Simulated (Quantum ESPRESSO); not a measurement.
Consider LiCuO2 (Pnnm).

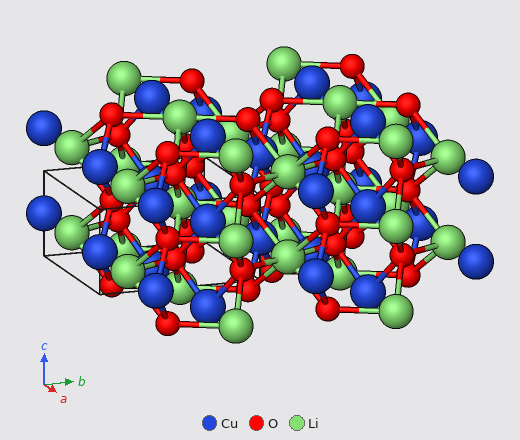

The structure (copper blue, oxygen red, lithium green). Bonds to atoms that aren't drawn are left out. 2×2×2 cells are drawn. Some periodic images of atoms are drawn too.

```
CELL_PARAMETERS angstrom
5.14939 0.00000 0.00000
0.00000 5.33808 0.00000
0.00000 0.00000 2.75618
ATOMIC_POSITIONS crystal
Cu 0.50000 0.50000 0.00000
Cu 0.00000 0.00000 0.50000
O 0.30360 0.35641 0.50000
O 0.80360 0.14358 0.00000
O 0.69640 0.64358 0.50000
O 0.19640 0.85642 0.00000
Li 0.50000 0.00000 0.50000
Li 0.00000 0.50000 0.00000
```

Absorber: atom 3, with 2 Cu at 1.87 Å (bent, 95°, site symmetry m). Method: Quantum ESPRESSO XSpectra, PBEsol + U (Cu 5 eV), full core hole (charged cell), 16-atom cell with 5.5 Å between holes, 5×5×5 k points, dipole transitions, Lorentzian half width 0.3 eV up to 4 eV, rising linearly to 2.5 eV at 25 eV.

**Question.** Predict the near-edge structure at the O K edge.

Main maxima up to 24 eV above the zero (height): 0.4 eV (2.23) and 10.4 eV (2.13). A K edge sees empty p states; the first features are O p mixed into the empty d states of the Cu neighbours, and the broad ones above probably into the cations' higher empty bands. The total-energy difference plus the lowest empty eigenvalue puts the zero at 534.34 eV. One term is added: -8.91 eV, since the hole is spin-paired here and a spin-polarised one costs that much less in the free atom (computed apart). The photon energy is then 525.43 eV. The functional and the charged cell's background leave an error in such absolute values: in the free atom PBEsol prices this hole 2.1 eV below PBE (computed apart), and PBE is itself good to a few eV.

The O K spectrum (energy from the lowest empty level; intensity scaled to a mean of 1 over the first 20 eV; the points at xe0, where the cut of filled states can leave a spike, are interpolated; polarised curves are means over the symmetry-equivalent atoms):

```
E (eV)  isotropic  ε ∥ x  ε ∥ y  ε ∥ z
  -2.0       0.06   0.06   0.04   0.08
  -0.5       0.38   0.44   0.28   0.43
   1.0       0.86   0.51   0.37   1.69
   2.5       0.10   0.09   0.07   0.15
   4.0       0.08   0.08   0.07   0.10
   5.5       0.27   0.26   0.25   0.28
   7.0       0.98   1.06   0.92   0.96
   8.5       1.84   2.12   1.77   1.64
  10.0       2.09   2.14   2.16   1.97
  11.5       1.82   1.52   1.81   2.14
  13.0       1.30   1.15   1.02   1.72
  14.5       0.95   0.91   0.80   1.13
  16.0       0.88   0.80   0.87   0.96
  17.5       0.81   0.76   0.82   0.86
  19.0       0.72   0.77   0.62   0.78
  20.5       0.69   0.78   0.55   0.75
  22.0       0.66   0.74   0.58   0.67
  23.5       0.69   0.76   0.66   0.66
  25.0       0.73   0.79   0.74   0.67
  26.5       0.75   0.80   0.81   0.64
  28.0       0.78   0.80   0.90   0.63
  29.5       0.81   0.81   0.97   0.65
  31.0       0.82   0.80   0.95   0.70
```

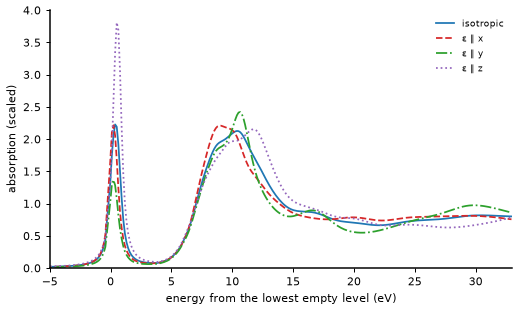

The O K edge.

The starting moments shrank to 0.00 μB or less, so this is hardly a magnetic state. The holes are only 5.5 Å apart, so the shape is probably not converged with cell size; no larger cell was run here. The structure is a computed Materials Project entry and may be a hypothetical form.

Measured cost of this study's runs, whether or not they are used above (LiCuO2, cutoff 50 Ry), on shared hosts:

| program | run | level | atoms | k-mesh | core hole | hardware | wall time |
| --- | --- | --- | --- | --- | --- | --- | --- |
| Quantum ESPRESSO's pw.x | SCF | PBEsol+U, spin-polarised | 8 | 5×5×10 | – | 4 MPI ranks of Arm Neoverse V1 | 2.6 min |
| Quantum ESPRESSO's pw.x | SCF | PBEsol+U, spin-polarised | 16 | 4×4×4 | FCH | 4 MPI ranks of Arm Neoverse V1 | 6.1 min |
| Quantum ESPRESSO's xspectra.x | a stored spectrum broadened anew | PBEsol+U | 16 | 5×5×5 | FCH | 1 thread of Arm Neoverse V1 | 10 s |

Each time is that of one step. Some steps read the files of earlier runs, which need not all be listed here.

[Banner, clock and machine lines of the logs are left out without a mark of their own.]

[Logs are printed without paths, hosts, clocks, repeated set-up lines and the standing remarks that a program may print on its own settings, such as how far it seeks lower states.]

[Hosts, paths, dates, database ids (printed as entryN), source tags and the programs' standing remarks are cut or masked in the printed files.]

[Lists of maxima count a maximum above −3 eV only where it reaches 4 % of the highest in the window and stands out from its surroundings by 2 % of it (1.5 % where it reaches 55 %); shoulders and weaker maxima are passed over, and of the rest the first, up to two pre-edge ones and the few strongest are named.]

[This study's Quantum ESPRESSO runs used version 7.5.]
